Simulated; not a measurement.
# PH₄Br seen along its three axes

PH₄Br in the tetragonal space group P4/nmm, with a = 5.883 Å and c = 4.257 Å. Cell and atoms were relaxed with PBEsol.

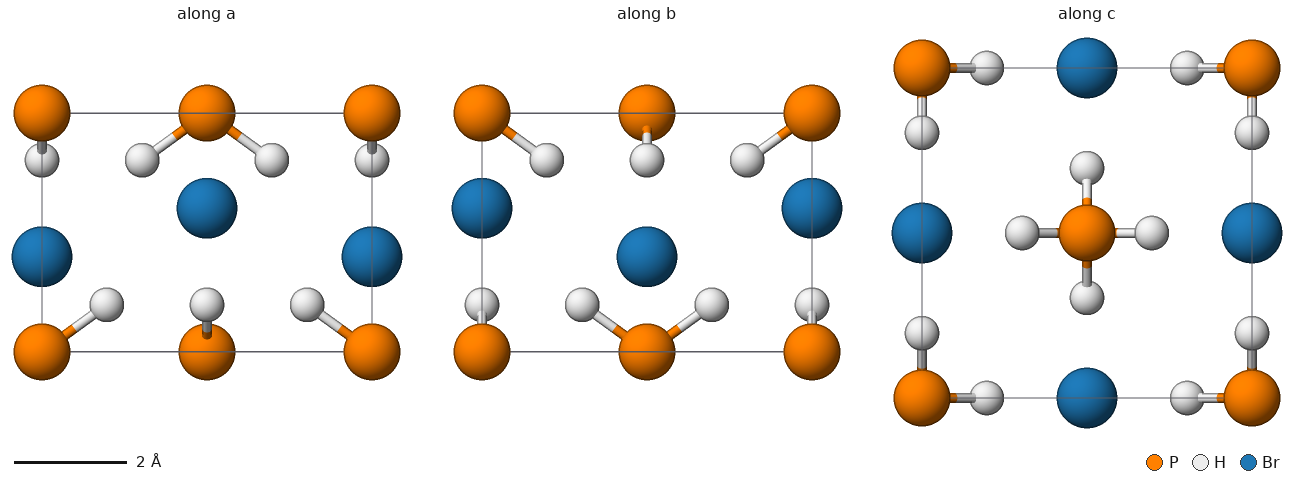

Down c the outline of the cell is a square, 5.88 Å on a side. The other two views show the cell's height c = 4.26 Å.

Atoms that lie behind one another merge in such a view: the 26 balls drawn show at 16 places down a, 16 places down b and 21 places down c.

The structure is taken as given: this run doesn't tell whether it is the form that the compound takes at room conditions.

Run time: 5.5 s on 8 threads of Arm Neoverse V2, shared host (cell relaxation, PBEsol, PH4Br, 12 atoms, k-mesh 5×5×6, cutoff 420 eV).
